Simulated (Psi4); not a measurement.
# C4H6 (Bicyclo[1.1.0]butane) at wB97X-V/cc-pVDZ

Aim: the energy change on altering one bond length of C4H6 (Bicyclo[1.1.0]butane) at wB97X-V/cc-pVDZ, from 2 runs. 

The calculation is run with Psi4 1.11.

**The experiment to reproduce.**

From NIST CCCBDB, for the gas: dipole moment 0.68 D.

How close the calculation comes is told below.

## Step 1: The structure to begin with

The species is C4H6 (10 atoms), meant as a singlet with charge 0. SMILES: `C1C2CC12`. The shape is that of a PBE0-D4/def2-TZVP optimisation.

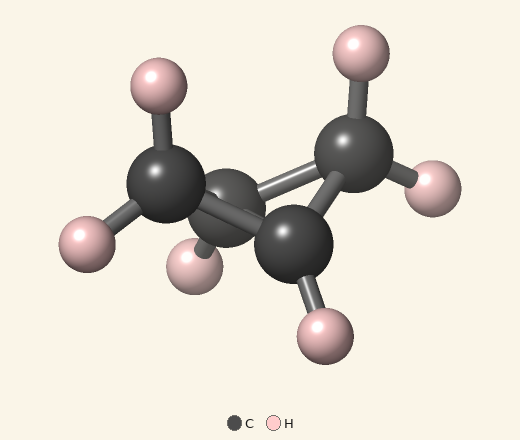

The structure, seen from a chosen angle (carbon dark grey, hydrogen pink).

## Step 2: A single-point energy at wB97X-V/cc-pVDZ

The input, calc.inp:

```
memory 2.2 GB

molecule geom {
  0 1
  C     -0.500360     0.926240    -0.506260
  C     -0.480080    -0.553570    -0.339790
  C      0.234320    -0.614330     0.965540
  C      0.762290     0.222750    -0.147350
  H     -0.581140     1.306650    -1.520300
  H     -0.999060     1.537560     0.247130
  H     -0.700790    -1.335320    -1.047900
  H     -0.206710    -0.123920     1.834450
  H      0.771970    -1.530770     1.190450
  H      1.699560     0.164700    -0.675970
  units angstrom
  symmetry c1
}

set globals {
  basis cc-pVDZ
  reference rks
  puream true
  e_convergence 1e-09
  d_convergence 1e-08
  scf_type pk
  dft_radial_points 99
  dft_spherical_points 590
}

E = energy("wb97x-v")
```

Command:

```
psi4 calc.inp calc.out -n 1
```

calc.out:

```text
[...]
  Running in c1 symmetry.
[...]
  Nuclear repulsion =  116.967317409874767
[...]
  Multiplicity = 1
[...]
  Nalpha       = 15
  Nbeta        = 15
[...]
    Number of basis functions: 86
[...]
   @RKS iter   1:  -155.78457105570820    4.44502e-02   5.60403e-03 ADIIS/DIIS
[...]
   @RKS iter  10:  -155.91753792561906   -1.55751e-11   4.93451e-09 DIIS
[...]
    Orbital Energies [Eh]
    ---------------------
    Doubly Occupied:
       1A    -10.292606     2A    -10.292579     3A    -10.291602
       4A    -10.291372     5A     -1.062410     6A     -0.815243
       7A     -0.696508     8A     -0.695728     9A     -0.630945
      10A     -0.537869    11A     -0.529507    12A     -0.467196
      13A     -0.424926    14A     -0.412635    15A     -0.341303
[...]
  @RKS Final Energy:  -155.91753792561906
   => Energetics <=
    Nuclear Repulsion Energy =            116.9673174098747666
    One-Electron Energy =                -439.4226477637192261
    Two-Electron Energy =                 182.7524524180706464
    DFT Exchange-Correlation Energy =     -16.3308451493586588
    Empirical Dispersion Energy =           0.0000000000000000
    VV10 Nonlocal Energy =                  0.1161851595134328
    Total Energy =                       -155.9175379256190581
[...]
 Multipole Moments:
 ------------------------------------------------------------------------------------
     Multipole            Electronic (a.u.)      Nuclear  (a.u.)        Total (a.u.)
 ------------------------------------------------------------------------------------
 L = 1.  Multiply by 2.5417464519 to convert [e a0] to [Debye]
 Dipole X            :          0.1586893           -0.0336571            0.1250322
 Dipole Y            :         -0.1859796            0.0393520           -0.1466276
 Dipole Z            :         -0.2738802            0.0579894           -0.2158909
 Magnitude           :                                                    0.2893813
[...]
```

It took 2 min on 1 thread of Intel Xeon 6975P-C (Granite Rapids), shared host; peak memory 1.1 GiB.

## Step 3: The distorted shape

The input, c4h6.xyz:

```xyz
10
C4H6
C     -0.435736     0.621911     0.304974
C     -0.415456    -0.857899     0.471444
C      0.298944    -0.918659     1.776774
C      0.826914    -0.081579     0.663884
H     -0.581140     1.306650    -1.520300
H     -0.934436     1.233231     1.058364
H     -0.636166    -1.639649    -0.236666
H     -0.142086    -0.428249     2.645684
H      0.836594    -1.835099     2.001684
H      1.764184    -0.139629     0.135264
```

The input, run.py:

```python
import psi4

psi4.set_memory('2200 MB')
psi4.set_num_threads(1)
psi4.core.set_output_file('run.log', False)

with open('c4h6.xyz') as f:
    atoms = ''.join(f.readlines()[2:])
mol = psi4.geometry('0 1\n' + atoms + 'symmetry c1\nno_reorient\nno_com')

options = {'puream': True, 'e_convergence': 1e-09, 'd_convergence': 1e-08, 'scf_type': 'pk', 'dft_radial_points': 99, 'dft_spherical_points': 590}
psi4.set_options(options)

e = psi4.energy("wb97x-v/cc-pVDZ", molecule=mol)
print(f'total energy {e:.8f} hartree = {e * 27.211386:.5f} eV')
```

Command:

```
python run.py
```

run.log:

```text
[...]
  Running in c1 symmetry.
[...]
  Nuclear repulsion =  114.547082815077303
[...]
  Multiplicity = 1
[...]
  Nalpha       = 15
  Nbeta        = 15
[...]
    Number of basis functions: 86
[...]
   @RKS iter   1:  -155.58799018561209   -5.66066e-02   6.25529e-03 DIIS/ADIIS
[...]
   @RKS iter  12:  -155.78467203993654   -2.05773e-11   6.24470e-09 DIIS
[...]
    Orbital Energies [Eh]
    ---------------------
    Doubly Occupied:
       1A    -10.351405     2A    -10.307306     3A    -10.305159
       4A    -10.304886     5A     -1.077125     6A     -0.812741
       7A     -0.705782     8A     -0.702534     9A     -0.618092
      10A     -0.551952    11A     -0.524830    12A     -0.437527
      13A     -0.425090    14A     -0.388996    15A     -0.346841
[...]
  @RKS Final Energy:  -155.78467203993654
   => Energetics <=
    Nuclear Repulsion Energy =            114.5470828150773031
    One-Electron Energy =                -434.2467799756609566
    Two-Electron Energy =                 179.9929361557441325
    DFT Exchange-Correlation Energy =     -16.1940151552194287
    Empirical Dispersion Energy =           0.0000000000000000
    VV10 Nonlocal Energy =                  0.1161041201224046
    Total Energy =                       -155.7846720399365381
[...]
 Multipole Moments:
 ------------------------------------------------------------------------------------
     Multipole            Electronic (a.u.)      Nuclear  (a.u.)        Total (a.u.)
 ------------------------------------------------------------------------------------
 L = 1.  Multiply by 2.5417464519 to convert [e a0] to [Debye]
 Dipole X            :         -3.4738073            3.6943125            0.2205053
 Dipole Y            :         16.4559647          -16.8565479           -0.4005832
 Dipole Z            :        -44.0016065           44.1940536            0.1924471
 Magnitude           :                                                    0.4961102
[...]
```

On the terminal:

```text
total energy -155.78467204 hartree = -4239.11684 eV
```

It took 2.3 min on 1 thread of Intel Xeon 6975P-C (Granite Rapids), shared host; peak memory 1.1 GiB.

## Step 4: Summary of results

At wB97X-V/cc-pVDZ:

```
                                                         quantity          value
                                        first shape: total energy  -155.91754 Eh
                                       first shape: dipole moment         0.74 D
                                         first shape: HOMO energy       -9.29 eV
                                         first shape: LUMO energy        4.31 eV
                                       first shape: HOMO–LUMO gap       13.60 eV
                                    distorted shape: total energy  -155.78467 Eh
                                   distorted shape: dipole moment         1.26 D
                                     distorted shape: HOMO energy       -9.44 eV
                                     distorted shape: LUMO energy        0.60 eV
                                   distorted shape: HOMO–LUMO gap       10.04 eV
energy change with the C1–H5 bond stretched from 1.086 to 1.955 Å       3.615 eV
```

**Reading.** With the C1–H5 bond stretched from 1.086 to 1.955 Å the energy rises by 3.62 eV (83 kcal/mol). The first shape isn't relaxed at this level, so the change isn't measured from a minimum. A restricted reference can't describe the breaking bond well at this length. Experiment gives 0.68 D for the dipole moment (NIST CCCBDB), so the computed value is 0.06 D (8 %) too high.
